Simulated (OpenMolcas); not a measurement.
# Multiconfigurational calculation for Mn⁴⁺

Mn⁴⁺, among 6 point charges of −1 e at 1.9 Å, octahedron (Oh), whose field is part of the energies. Computed at this level: state-averaged CASSCF, active space 3 electrons in the shell 3d, basis ANO-RCC-VDZP, DKH2 scalar Hamiltonian, spin-orbit coupling by RASSI with atomic mean-field integrals (OpenMolcas).

**Output (extracts)**
```
--- SEWARD ---
Basis set label: MN.ANO-RCC...5S4P2D1F.

      Electronic valence basis set:
      ------------------
      Associated Effective Charge  25.000000 au
      Associated Actual Charge     25.000000 au
      Nuclear Model: Point charge

      Shell  nPrim  nBasis  Cartesian Spherical Contaminant
         s      21       5        X
         p      15       4        X
         d      10       2                 X
         f       6       1                 X
                  Relativistic Douglas-Kroll-Hess integrals:
                    - DKH order of Hamiltonian: 2
                    - DKH order of Properties : 0
                  Atomic mean-field integrals
--- RASSCF ---
Wave function specifications:
      -----------------------------

      Number of closed shell electrons          18
      Number of electrons in active shells       3
      Max number of holes in RAS1 space          0
      Max nr of electrons in RAS3 space          0
      Number of inactive orbitals                9
      Number of active orbitals                  5
      Number of secondary orbitals              20
      Spin quantum number                      1.5
      State symmetry                             1
Orbital specifications:
      -----------------------

      Symmetry species                           1   2
                                                ag  au
      Frozen orbitals                            0   0
      Inactive orbitals                          3   6
      Active orbitals                            5   0
      RAS1 orbitals                              0   0
      RAS2 orbitals                              5   0
      RAS3 orbitals                              0   0
      Secondary orbitals                         7  13
      Deleted orbitals                           0   0
      Number of basis functions                 15  19
      Number of CSFs                            10
      Number of root(s) required                10
      Iter CI   SX   CI       RASSCF       Energy    max ROT     max BLB   max BLB  Level Ln srch  Step   QN
          iter iter root      energy       change     param      element    value   shift minimum  type update
 Nr of preliminary CI iterations:   1
      Total energies have been shifted. Add                -1000.00 au
        1   1    6    0  -159.80118031    0.00E+00  -2.36E-01*   5  11 2 -5.90E-01*  0.00   0.00    SX    NO
        2   1    4    0  -160.19488965   -3.94E-01* -3.82E-02    4  10 2  2.08E-01*  0.00   0.00    SX    NO
        3   1    4    0  -160.20793013   -1.30E-02*  2.53E-02    6  12 2 -4.20E-02*  0.00   0.00    SX    NO
        4   1    4    0  -160.20973693   -1.81E-03*  1.07E-02    6  12 2  2.23E-02*  0.00   0.00    SX    NO
        5   1    4    0  -160.21007365   -3.37E-04*  3.32E-03    6  12 2 -9.56E-03*  0.00   0.69    QN   YES
        6   1    3    0  -160.21016090   -8.72E-05* -7.74E-05    5  11 2 -1.26E-04*  0.00   1.02    QN   YES
        7   1    2    0  -160.21016093   -3.45E-08* -6.33E-07    5  11 2  3.66E-06   0.00   1.00    QN   YES
        8   1    2    0  -160.21016093   -8.64E-12  -4.58E-08    3   9 1 -2.34E-07   0.00   1.08    QN   YES
      Convergence after  8 iterations
        9   1    2    0  -160.21016093    1.36E-12  -4.58E-08    3   9 1 -9.09E-09   0.00   1.08    QN   YES
      Natural orbitals and occupation numbers for root  1
      sym 1:   1.000000   1.000000   0.000000   1.000000   0.000000
      Natural orbitals and occupation numbers for root  2
      sym 1:   1.000000   0.236541   0.763459   0.763459   0.236541
      Natural orbitals and occupation numbers for root  3
      sym 1:   0.015652   1.000000   0.015652   0.984348   0.984348
::    RASSCF root number  1 Total energy:  -1160.24651397
::    RASSCF root number  2 Total energy:  -1160.23903045
::    RASSCF root number  3 Total energy:  -1160.23903045
::    RASSCF root number  4 Total energy:  -1160.23903045
::    RASSCF root number  5 Total energy:  -1160.23312370
::    RASSCF root number  6 Total energy:  -1160.23312370
::    RASSCF root number  7 Total energy:  -1160.23312370
::    RASSCF root number  8 Total energy:  -1160.14621096
::    RASSCF root number  9 Total energy:  -1160.14621096
::    RASSCF root number 10 Total energy:  -1160.14621096
--- RASSCF ---
Wave function specifications:
      -----------------------------

      Number of closed shell electrons          18
      Number of electrons in active shells       3
      Max number of holes in RAS1 space          0
      Max nr of electrons in RAS3 space          0
      Number of inactive orbitals                9
      Number of active orbitals                  5
      Number of secondary orbitals              20
      Spin quantum number                      0.5
      State symmetry                             1
Orbital specifications:
      -----------------------

      Symmetry species                           1   2
                                                ag  au
      Frozen orbitals                            0   0
      Inactive orbitals                          3   6
      Active orbitals                            5   0
      RAS1 orbitals                              0   0
      RAS2 orbitals                              5   0
      RAS3 orbitals                              0   0
      Secondary orbitals                         7  13
      Deleted orbitals                           0   0
      Number of basis functions                 15  19
      Number of CSFs                            40
      Number of root(s) required                40
      Iter CI   SX   CI       RASSCF       Energy    max ROT     max BLB   max BLB  Level Ln srch  Step   QN
          iter iter root      energy       change     param      element    value   shift minimum  type update
 Nr of preliminary CI iterations:   1
      Total energies have been shifted. Add                -1000.00 au
        1   1    3    0  -160.07680846    0.00E+00   1.50E-02    6  13 1 -1.23E-02*  0.00   0.00    SX    NO
        2   1    4    0  -160.07745815   -6.50E-04*  4.46E-03    6  10 2 -1.14E-02*  0.00   0.00    SX    NO
        3   1    4    0  -160.07753082   -7.27E-05*  2.09E-03    6  10 2  4.30E-03*  0.00   0.00    SX    NO
        4   1    4    0  -160.07754438   -1.36E-05* -9.08E-04    6  10 2 -1.93E-03*  0.00   0.00    SX    NO
        5   1    3    0  -160.07754700   -2.62E-06* -2.77E-04    6  10 2  8.43E-04*  0.00   0.70    QN   YES
        6   1    2    0  -160.07754762   -6.21E-07*  2.11E-07    6  10 2  8.85E-07   0.00   1.00    QN   YES
        7   1    1    0  -160.07754762   -9.09E-13   2.03E-11    3   9 1  1.68E-08   0.00   1.00    QN   YES
      Convergence after  7 iterations
        8   1    1    0  -160.07754762    2.05E-12   2.03E-11    3   9 1  1.68E-08   0.00   1.00    QN   YES
      Natural orbitals and occupation numbers for root  1
      sym 1:   0.866197   0.739837   0.253166   0.833454   0.307346
      Natural orbitals and occupation numbers for root  2
      sym 1:   0.760129   0.886488   0.307346   0.792872   0.253166
      Natural orbitals and occupation numbers for root  3
      sym 1:   0.758537   0.712573   0.264634   0.762803   0.501452
::    RASSCF root number  1 Total energy:  -1160.14746547
::    RASSCF root number  2 Total energy:  -1160.14746547
::    RASSCF root number  3 Total energy:  -1160.14675762
::    RASSCF root number  4 Total energy:  -1160.14675762
::    RASSCF root number  5 Total energy:  -1160.14675762
::    RASSCF root number  6 Total energy:  -1160.14636721
::    RASSCF root number  7 Total energy:  -1160.14326640
::    RASSCF root number  8 Total energy:  -1160.14326640
::    RASSCF root number  9 Total energy:  -1160.14326640
::    RASSCF root number 10 Total energy:  -1160.11901897
::    RASSCF root number 11 Total energy:  -1160.11901897
::    RASSCF root number 12 Total energy:  -1160.11901897
::    RASSCF root number 13 Total energy:  -1160.11680110
::    RASSCF root number 14 Total energy:  -1160.11680110
::    RASSCF root number 15 Total energy:  -1160.11680110
::    RASSCF root number 16 Total energy:  -1160.11317002
::    RASSCF root number 17 Total energy:  -1160.11317002
::    RASSCF root number 18 Total energy:  -1160.11220551
::    RASSCF root number 19 Total energy:  -1160.11220551
::    RASSCF root number 20 Total energy:  -1160.11220551
::    RASSCF root number 21 Total energy:  -1160.11105725
::    RASSCF root number 22 Total energy:  -1160.11105725
::    RASSCF root number 23 Total energy:  -1160.11105725
::    RASSCF root number 24 Total energy:  -1160.10249348
::    RASSCF root number 25 Total energy:  -1160.10249348
::    RASSCF root number 26 Total energy:  -1160.10249348
::    RASSCF root number 27 Total energy:  -1160.10007007
::    RASSCF root number 28 Total energy:  -1160.10007007
::    RASSCF root number 29 Total energy:  -1160.02588186
::    RASSCF root number 30 Total energy:  -1160.02463787
--- RASSI ---
SPIN-FREE ENERGIES:
  (Shifted by EMIN (a.u.) =      -1160.2465139723)

 SF State       Relative EMIN(au)   Rel lowest level(eV)    D:o, cm**(-1)      L_eff

     1             0.0000000000        0.0000000000              0.0000         3.0
     2             0.0074835232        0.2036370396           1642.4435         3.0
     3             0.0074835232        0.2036370396           1642.4435         3.0
     4             0.0074835232        0.2036370396           1642.4435         3.0
     5             0.0133902720        0.3643678642           2938.8250         3.0
     6             0.0133902720        0.3643678642           2938.8250         3.0
     7             0.0133902720        0.3643678642           2938.8250         3.0
    11             0.0990484998        2.6952469842          21738.6330         4.0
    12             0.0990484998        2.6952469842          21738.6330         4.0
    13             0.0997563530        2.7145086507          21893.9888         4.0
    14             0.0997563530        2.7145086507          21893.9888         4.0
    15             0.0997563530        2.7145086507          21893.9888         4.0
    16             0.1001467615        2.7251322087          21979.6736         4.0
     8             0.1003030140        2.7293840561          22013.9670         1.0
     9             0.1003030140        2.7293840561          22013.9670         1.0
    10             0.1003030140        2.7293840561          22013.9670         1.0
    17             0.1032475715        2.8095095457          22660.2227         4.0
    18             0.1032475715        2.8095095457          22660.2227         4.0
    19             0.1032475715        2.8095095457          22660.2227         4.0
    20             0.1274950024        3.4693157538          27981.9186         3.8
    21             0.1274950024        3.4693157538          27981.9186         3.8
    22             0.1274950024        3.4693157538          27981.9186         3.8
    23             0.1297128707        3.5296670254          28468.6845         4.8
    24             0.1297128707        3.5296670254          28468.6845         4.8
    25             0.1297128707        3.5296670254          28468.6845         4.8
    26             0.1333439530        3.6284738079          29265.6149         4.7
    27             0.1333439530        3.6284738079          29265.6149         4.7
    28             0.1343084622        3.6547194421          29477.3002         4.5
    29             0.1343084622        3.6547194421          29477.3002         4.5
    30             0.1343084622        3.6547194421          29477.3002         4.5
    31             0.1354567178        3.6859650673          29729.3132         3.8
    32             0.1354567178        3.6859650673          29729.3132         3.8
    33             0.1354567178        3.6859650673          29729.3132         3.8
    34             0.1440204959        3.9189973424          31608.8453         2.4
    35             0.1440204959        3.9189973424          31608.8453         2.4
    36             0.1440204959        3.9189973424          31608.8453         2.4
    37             0.1464438991        3.9849415011          32140.7208         2.6
    38             0.1464438991        3.9849415011          32140.7208         2.6
    39             0.2206321169        6.0037057523          48423.1525         3.0
    40             0.2218761054        6.0375564018          48696.1764         3.0
Eigenvalues of complex Hamiltonian:
   -----------------------------------
  (Shifted by EMIN (a.u.) =      -1160.2465139723)

 SO State       Relative EMIN(au)   Rel lowest level(eV)    D:o, cm**(-1)     J-value

     1            -0.0009076457        0.0000000000              0.0000         2.2
     2            -0.0009076457        0.0000000000              0.0000         2.2
     3            -0.0009076457        0.0000000000              0.0000         2.2
     4            -0.0009076457        0.0000000000              0.0000         2.2
     5             0.0064090130        0.1990964261           1605.8210         2.4
     6             0.0064090130        0.1990964261           1605.8210         2.4
     7             0.0065086235        0.2018069680           1627.6830         2.2
     8             0.0065086235        0.2018069680           1627.6830         2.3
     9             0.0065086235        0.2018069680           1627.6830         2.1
    10             0.0065086235        0.2018069680           1627.6830         2.0
    11             0.0074729003        0.2280462744           1839.3172         3.0
    12             0.0074729003        0.2280462744           1839.3172         2.9
    13             0.0074729003        0.2280462744           1839.3172         2.7
    14             0.0074729003        0.2280462744           1839.3172         2.8
    15             0.0077825031        0.2364709969           1907.2672         2.9
    16             0.0077825031        0.2364709969           1907.2672         2.9
    17             0.0120983875        0.3539121943           2854.4944         2.4
    18             0.0120983875        0.3539121943           2854.4944         2.4
    19             0.0130747368        0.3804800110           3068.7782         2.8
    20             0.0130747368        0.3804800110           3068.7782         3.2
    21             0.0130747368        0.3804800110           3068.7782         2.9
    22             0.0130747368        0.3804800110           3068.7782         3.2
    23             0.0148552506        0.4289302594           3459.5559         2.8
    24             0.0148552506        0.4289302594           3459.5559         3.6
    25             0.0148552506        0.4289302594           3459.5559         3.9
    26             0.0148552506        0.4289302594           3459.5559         3.1
    27             0.0158714689        0.4565829701           3682.5900         3.5
    28             0.0158714689        0.4565829701           3682.5900         3.5
    29             0.0979326222        2.6895807065          21692.9314         3.2
    30             0.0979326222        2.6895807065          21692.9314         3.2
    31             0.0979326222        2.6895807065          21692.9314         2.6
    32             0.0979326222        2.6895807065          21692.9314         2.6
    33             0.0982914861        2.6993458928          21771.6929         2.0
    34             0.0982914861        2.6993458928          21771.6929         2.0
    35             0.0986568675        2.7092884268          21851.8848         1.8
    36             0.0986568675        2.7092884268          21851.8848         1.8
    37             0.0991260097        2.7220544347          21954.8496         1.5
    38             0.0991260097        2.7220544347          21954.8496         1.3
    39             0.0991260097        2.7220544347          21954.8496         1.3
    40             0.0991260097        2.7220544347          21954.8496         1.2
    41             0.1005198203        2.7599819542          22260.7557         3.7
Weights of the five most important spin-orbit-free states for each spin-orbit state.

 SO State  Total energy (au)           Spin-free states, spin, and weights
 -------------------------------------------------------------------------------------------------------
    1        -0.000908       1 1.5  0.8990    3 1.5  0.0379    4 1.5  0.0323    2 1.5  0.0277    6 1.5  0.0009
    2        -0.000908       1 1.5  0.8990    4 1.5  0.0408    3 1.5  0.0324    2 1.5  0.0247    7 1.5  0.0009
    3        -0.000908       1 1.5  0.8990    4 1.5  0.0403    2 1.5  0.0375    3 1.5  0.0201    7 1.5  0.0009
    4        -0.000908       1 1.5  0.8990    2 1.5  0.0407    3 1.5  0.0401    4 1.5  0.0171    5 1.5  0.0009
    5         0.006409       3 1.5  0.3201    4 1.5  0.3201    2 1.5  0.3201    6 1.5  0.0131    5 1.5  0.0131
    6         0.006409       4 1.5  0.3201    2 1.5  0.3201    3 1.5  0.3201    5 1.5  0.0131    6 1.5  0.0131
    7         0.006509       4 1.5  0.4492    2 1.5  0.1902    3 1.5  0.1360    6 1.5  0.0948    7 1.5  0.0740
    8         0.006509       4 1.5  0.3875    2 1.5  0.3636    6 1.5  0.1184    7 1.5  0.0419    5 1.5  0.0361
    9         0.006509       3 1.5  0.3807    2 1.5  0.3270    5 1.5  0.1035    4 1.5  0.0676    7 1.5  0.0570
   10         0.006509       3 1.5  0.4929    2 1.5  0.1530    4 1.5  0.1295    5 1.5  0.0946    7 1.5  0.0890
   11         0.007473       4 1.5  0.4201    2 1.5  0.3170    3 1.5  0.1338    1 1.5  0.0695    6 1.5  0.0296
   12         0.007473       4 1.5  0.3988    2 1.5  0.2764    3 1.5  0.1958    1 1.5  0.0695    6 1.5  0.0256
```

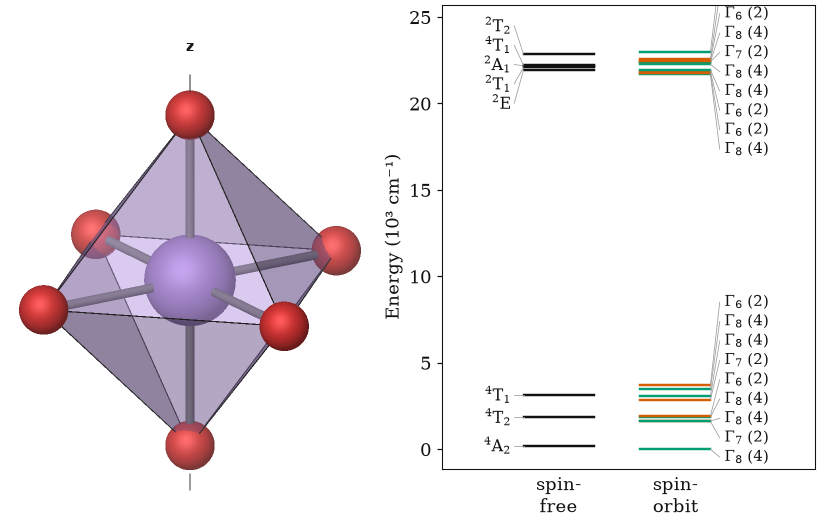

*Mn⁴⁺ (3d³) among 6 point charges of −1 e at 1.9 Å, arranged as: octahedron (Oh), with its levels. Labels give the representation in O, Td, D4 or D3 as the site allows (double group for half-integer spin) where it could be assigned and, in brackets, the degeneracy; spin-free states, where drawn, share the zero of the spin-orbit levels.*

The ground level is Γ₈, 4-fold degenerate, 100 % from states of spin multiplicity 4. The next level lies at 1,610 cm⁻¹ (Γ₇). The lowest spin-free state is ⁴A₂, from the free-ion F term; of the same spin there follow at 1,640 cm⁻¹ (⁴T₂), 2,940 cm⁻¹ (⁴T₁) and 22,000 cm⁻¹ (⁴T₁) above it. A ligand-field fit to the spin-free states gives |10Dq| = 1,690 cm⁻¹, B = 1,330 and C = 5,010 cm⁻¹ (rms misfit 40 cm⁻¹).

**The input**
```
&GATEWAY
Coord
1

Mn 0.0 0.0 0.0
Basis=ANO-RCC-VDZP
Group=XYZ
NoMove
AngMom=0.0 0.0 0.0
AMFI
XField
3 Angstrom 0
1.900000 0.000000 0.000000 -1.000000
0.000000 1.900000 0.000000 -1.000000
0.000000 0.000000 1.900000 -1.000000
&SEWARD
&RASSCF
FileOrb=start.orb
Symmetry=1
Spin=4
nActEl=3 0 0
Inactive=3 6
Ras2=5 0
CIRoot=10 10 1
SDav=10
CIMx=300
Iter=120 100
PrWF=0.3
OrbListing=Nothing
MaxOrb=0
>>> COPY $Project.JobIph JOB001
&RASSCF
FileOrb=start.orb
Symmetry=1
Spin=2
nActEl=3 0 0
Inactive=3 6
Ras2=5 0
CIRoot=40 40 1
SDav=40
CIMx=300
Iter=120 100
PrWF=0.3
OrbListing=Nothing
MaxOrb=0
>>> COPY $Project.JobIph JOB002
&RASSI
NrOfJobIphs=2 10 40
1 2 3 4 5 6 7 8 9 10
1 2 3 4 5 6 7 8 9 10 11 12 13 14 15 16 17 18 19 20 21 22 23 24 25 26 27
28 29 30 31 32 33 34 35 36 37 38 39 40
IphNames
JOB001
JOB002
EJob
SpinOrbit
DIPRint=1.0
SOCoupling=1000.0
Subsets=2
Property=9
'ANGMOM' 1 'ANGMOM' 2 'ANGMOM' 3 'MLTPL  1' 1 'MLTPL  1' 2 'MLTPL  1' 3
'AMFI' 1 'AMFI' 2 'AMFI' 3
SOProperty=3
'ANGMOM' 1 'ANGMOM' 2 'ANGMOM' 3
```

The file start.orb holds starting orbitals from an earlier step. A driver script formed the levels outside the program, from RASSI's spin-orbit matrix and the active-space energies, averaged over the components of each term or state.

Launched with:
```bash
OMP_NUM_THREADS=1 MOLCAS_MEM=1689 MOLCAS_PROJECT=a pymolcas a.inp > a.log  # once for each step of the input, in one work folder
```

**Results in brief**

- outcome: converged
- energy of the lowest spin-free term: −1160.24651 hartree
- energy of the lowest spin-orbit level: −1160.24742 hartree
- largest spread among components of a term: 0.0 cm⁻¹
- hardware: 1 thread of Intel Xeon (Sapphire Rapids), 16 GiB of memory available, shared host
- wall time: 9.8 s
- peak memory: 0.35 GiB

**Remarks**

Without dynamic correlation the splittings between terms come out too large, often by 20 to 50 %. Caveats: point charges lack covalency, field too small at true ligand charges.
